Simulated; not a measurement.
# Relaxation around Li on the B site in BP

Li on the B site in BP, a crystal with space group F4̄3m: neutral, in a supercell of 54 atoms. The atoms were relaxed with r²SCAN.

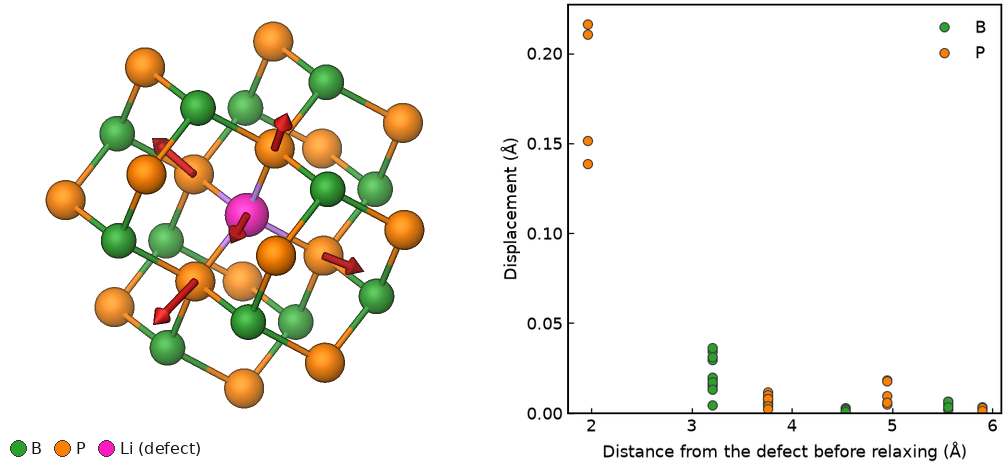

Left: the surroundings of the defect before relaxing, with arrows 7 times as long as the displacements. Right: how far each other atom moves.

The nearest neighbours of the Li atom are four P. Their distance from it grows from 1.96 to 2.15 Å on average. They don't all do so alike: afterwards they lie between 2.08 and 2.24 Å away. Li itself leaves the site's centre by 0.12 Å. The largest displacement of another atom is 0.22 Å; beyond 4.8 Å, half the shortest distance between a defect and its periodic image, no atom moves by more than 0.02 Å.

The run (relaxation of atoms, r2SCAN, LiB26P27, 54 atoms, k-mesh 2×2×2, cutoff 500 eV) took 3.8 min on 4 threads of Arm Neoverse V1, shared host.
